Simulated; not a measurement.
# C₃H₃FOSe: trial inputs and their diagnosis

3 inputs were typed for C₃H₃FOSe. Each is run as it stands; the log then has to tell whether the result can be used.

Computed with an electronic-structure code, Gaussian basis. Level: the settings change from run to run.

## Step 1: The molecule

The structure was relaxed beforehand with PBE0-D4 in a triple-zeta def2 set.

SMILES `OC1(F)C=C[Se]1`, 9 atoms, charge 0, spin multiplicity 1.

Atoms are counted from 1 here; the program's logs count them from 0.

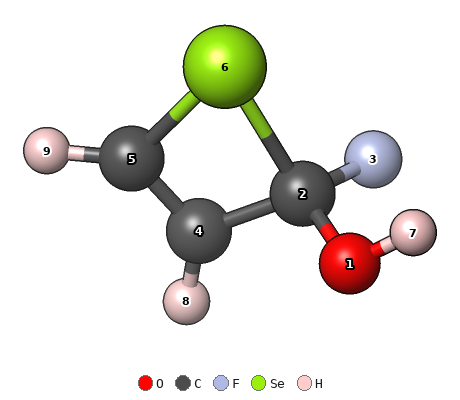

The structure; oxygen red, carbon dark grey, fluorine light blue, selenium green, hydrogen pink; atoms are numbered from 1 in the order of the file.

## Step 2: Attempt 1

in.yaml

```yaml
crystal:
  periodic: [false, false, false]
  atoms:
    - {symbol: O, position_ang: [1.442989, -1.007837, -0.227150]}
    - {symbol: C, position_ang: [0.480296, -0.104505, -0.506207]}
    - {symbol: F, position_ang: [0.405797, 0.095029, -1.851796]}
    - {symbol: C, position_ang: [-0.829619, -0.384635, 0.161811]}
    - {symbol: C, position_ang: [-1.008483, 0.694202, 0.914702]}
    - {symbol: Se, position_ang: [0.551338, 1.704310, 0.485339]}
    - {symbol: H, position_ang: [2.272004, -0.732469, -0.635146]}
    - {symbol: H, position_ang: [-1.428596, -1.278965, 0.040305]}
    - {symbol: H, position_ang: [-1.797325, 0.968568, 1.601042]}
basis:
  gaussian: {orbitals: def2-SVPD}
magnetization: {spin_polarized: true, initial_magnetization: 6}
hamiltonian: {xc: {name: BLYP}, pseudopotentials: {relativity: scalar}}
scf: {lower_state_search: off}
```

On the command line:

```sh
dft run in.yaml --threads 4 --pin off --events-out ev --progress --plain --max-ram 10444MiB
```

Output:

```text
Functional definition: BLYP
  name "BLYP"
  cite "Becke, Phys. Rev. A 38, 3098 (1988) doi:10.1103/PhysRevA.38.3098"
  cite "Lee, Yang & Parr, Phys. Rev. B 37, 785 (1988) doi:10.1103/PhysRevB.37.785"
  parameter beta = 0.0042
  parameter a = 0.04918
  parameter b = 0.132
  parameter c = 0.2533
  parameter d = 0.349
  exchange = b88_x(beta = beta)
  correlation = lyp_c(a = a, b = b, c = c, d = d)
these checks for a lower state are left out or cut short: stability, starts, cluster_reference, orbital_swaps, neighbouring_geometries, increment
1520 factors; their error is unknown
mean field evaluation 1: about -73826.6726 eV, gradient 6.0e1 eV
mean field evaluation 2: about -73669.2607 eV, gradient 1.6e2 eV
mean field evaluation 4: about -73829.2449 eV, gradient 5.2e1 eV
mean field evaluation 8: about -73845.0115 eV, gradient 1.8e0 eV
mean field evaluation 16: about -73844.9573 eV, gradient 2.6e-2 eV
mean field -73844.95731225 eV, -2713.7521273155 hartree, gradient 7.6e-6 eV, S^2 12.005957; 0 other end points of the search recorded, 0 dependent functions left out
reference -73844.95768534 eV, -2713.7521410263 hartree; 39, 33 occupied and 132, 138 virtual orbitals, 1520 factors
Total energy: -73844.95768534 eV, -2713.7521410263 hartree
Relativity: scalar
Checks for a lower state left out: stability, starts, cluster_reference, orbital_swaps, neighbouring_geometries, increment
```

Wall time 1 s (4 threads of AMD EPYC 9R45, shared host); peak memory 0.53 GiB.

**Diagnosis.** The run converged, but a converged run isn't a right one. The spin is set far too high for this molecule. It asks for 6 unpaired electrons; the ground state has 0. Its energy belongs to an excited spin state, not the ground state. Cure: set initial_magnetization back to that of the ground state.

## Step 3: Attempt 2

in.yaml

```yaml
crystal:
  periodic: [false, false, false]
  atoms:
    - {symbol: O, position_ang: [1.448767, -1.036793, -0.200702]}
    - {symbol: C, position_ang: [0.471688, -0.111034, -0.495858]}
    - {symbol: F, position_ang: [0.375039, 0.127492, -1.872033]}
    - {symbol: C, position_ang: [-0.852144, -0.396864, 0.191495]}
    - {symbol: C, position_ang: [-1.020851, 0.681640, 0.943482]}
    - {symbol: Se, position_ang: [0.601253, 1.740863, 0.458852]}
    - {symbol: H, position_ang: [2.279841, -0.714286, -0.620883]}
    - {symbol: H, position_ang: [-1.423292, -1.229702, 0.012017]}
    - {symbol: H, position_ang: [-1.774571, 0.975208, 1.591714]}
basis:
  gaussian: {orbitals: def2-TZVPP}
hamiltonian: {xc: {name: HF}}
correlation: {active_space: {window: {electrons: 3, orbitals: 2}}}
```

Launched as before.

Output:

```text
Functional definition: HF
  name "HF"
  cite "Fock, Z. Phys. 61, 126 (1930) doi:10.1007/BF01340294"
  parent pbe
  exchange = exact_x
  correlation = 0
1565 factors; integrals over basis functions are off by at most 9.3e-4 eV
mean field evaluation 1: about -73181.6413 eV, gradient 4.2e1 eV
mean field evaluation 2: about -73181.9941 eV, gradient 4.3e1 eV
mean field evaluation 4: about -73185.9584 eV, gradient 4.3e0 eV
mean field evaluation 8: about -73186.0410 eV, gradient 4.3e-1 eV
mean field evaluation 16: about -73186.0425 eV, gradient 1.4e-6 eV
mean field -73186.04252012 eV, -2689.5374553330 hartree, gradient 1.4e-6 eV, S^2 0.000000; 0 other end points of the search recorded, 0 dependent functions left out
reference -73186.04252012 eV, -2689.5374553330 hartree; 36, 36 occupied and 209, 209 virtual orbitals, 1565 factors
Error: 3 electrons in 2 orbitals form no window around the highest filled level of the reference
```

Wall time 1.5 s (4 threads of AMD EPYC 9R45, shared host); peak memory 0.69 GiB.

**Diagnosis.** The run stopped with an error. The active space doesn't fit the electrons. Its coordinates are also moved off the relaxed structure (shortest distance 0.99 Å, against 0.96 Å), and have to be restored too. Cure: choose a window whose electrons and orbitals fit the reference.

## Step 4: Attempt 3

in.yaml

```yaml
crystal:
  periodic: [false, false, false]
  atoms:
    - {symbol: O, position_ang: [0.994927, -0.365371, -0.066036]}
    - {symbol: C, position_ang: [0.336813, 0.066397, -0.347503]}
    - {symbol: F, position_ang: [0.295187, -0.068698, -1.317879]}
    - {symbol: C, position_ang: [-0.431188, -0.371965, 0.279796]}
    - {symbol: C, position_ang: [-0.584422, 0.497893, 0.615356]}
    - {symbol: Se, position_ang: [0.404695, 1.050970, 0.232191]}
    - {symbol: H, position_ang: [1.641093, -0.579812, -0.434413]}
    - {symbol: H, position_ang: [-0.885943, -0.769790, 0.059402]}
    - {symbol: H, position_ang: [-1.220943, 0.682417, 0.866799]}
basis:
  gaussian: {orbitals: def2-TZVPD, fitting: {mean_field: cc-pVTZ-jkfit}}
total_charge: 1
magnetization: {spin_polarized: true, initial_magnetization: 1}
hamiltonian: {xc: {name: SPW92}, pseudopotentials: {relativity: none}}
output: {forces: true}
```

Same command.

Output, shortened:

```text
Functional definition: SPW92
  name "SPW92"
  cite "Dirac, Proc. Camb. Phil. Soc. 26, 376 (1930) doi:10.1017/S0305004100016108"
  cite "Slater, Phys. Rev. 81, 385 (1951) doi:10.1103/PhysRev.81.385"
  cite "Perdew & Wang, Phys. Rev. B 45, 13244 (1992) doi:10.1103/PhysRevB.45.13244"
[...]
692 factors; integrals over basis functions are off by at most 8.1e-1 eV
[...]
mean field -72996.96245645 eV, -2682.5888911564 hartree, gradient 2.3e-5 eV, S^2 0.751103; 0 other end points of the search recorded, 0 dependent functions left out
[...]
reference -72996.96250032 eV, -2682.5888927683 hartree; 36, 35 occupied and 239, 240 virtual orbitals, 692 factors
Total energy: -72996.96250032 eV, -2682.5888927683 hartree
Atom 0 at     0.994927    -0.365371    -0.066036 Å, force   110.764809   -79.467174    62.179969 eV/Å
Atom 1 at     0.336813     0.066397    -0.347503 Å, force   -74.862140   -15.449353   -74.013218 eV/Å
Atom 2 at     0.295187    -0.068698    -1.317879 Å, force   -10.630956    -5.589196   -68.665757 eV/Å
Atom 3 at    -0.431188    -0.371965     0.279796 Å, force    16.629908   -37.253252    13.918212 eV/Å
Atom 4 at    -0.584422     0.497893     0.615356 Å, force   -49.962953    17.447733    44.504957 eV/Å
Atom 5 at     0.404695     1.050970     0.232191 Å, force    72.118512   156.968125    34.517446 eV/Å
Atom 6 at     1.641093    -0.579812    -0.434413 Å, force    18.856059    -5.599820    -9.438414 eV/Å
Atom 7 at    -0.885943    -0.769790     0.059402 Å, force   -44.948678   -43.044370   -21.513966 eV/Å
Atom 8 at    -1.220943     0.682417     0.866799 Å, force   -37.964561    11.987305    18.510770 eV/Å
Dipole moment:     0.085680    -0.464428     0.006350 e Å
```

It took 1.4 s on 4 threads of AMD EPYC 9R45, shared host; peak memory 0.53 GiB.

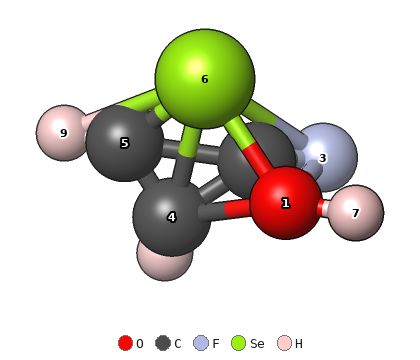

The geometry of this input.

**Diagnosis.** It ended without an error, which proves nothing about the input. The geometry is squeezed well below its size. The shortest distance is 0.64 Å (C4–H8), against 0.96 Å in the relaxed molecule. It also asks for charge 1 and multiplicity 2, another species or state than the molecule above. Its coordinates are also moved off the relaxed structure (shortest distance 0.64 Å, against 0.96 Å), and have to be restored too. Its energy is no property of the relaxed molecule. Fix: use the relaxed coordinates, and set charge and spin to those of the species named.

## Step 5: How the tries ended

```tsv
attempt	level	ended	cause	time
1	BLYP/def2-SVPD	converged	the spin is set far too high for this molecule	1 s
2	HF/def2-TZVPP	stopped by an error	the active space doesn't fit the electrons	1.5 s
3	SPW92/def2-TZVPD	converged	the geometry is squeezed well below its size	1.4 s
```

In words: 2 converged, 1 stopped by an error. The dangerous case is the input that converges on a wrong geometry, charge, spin, basis or grid: often only a look at the input shows it.
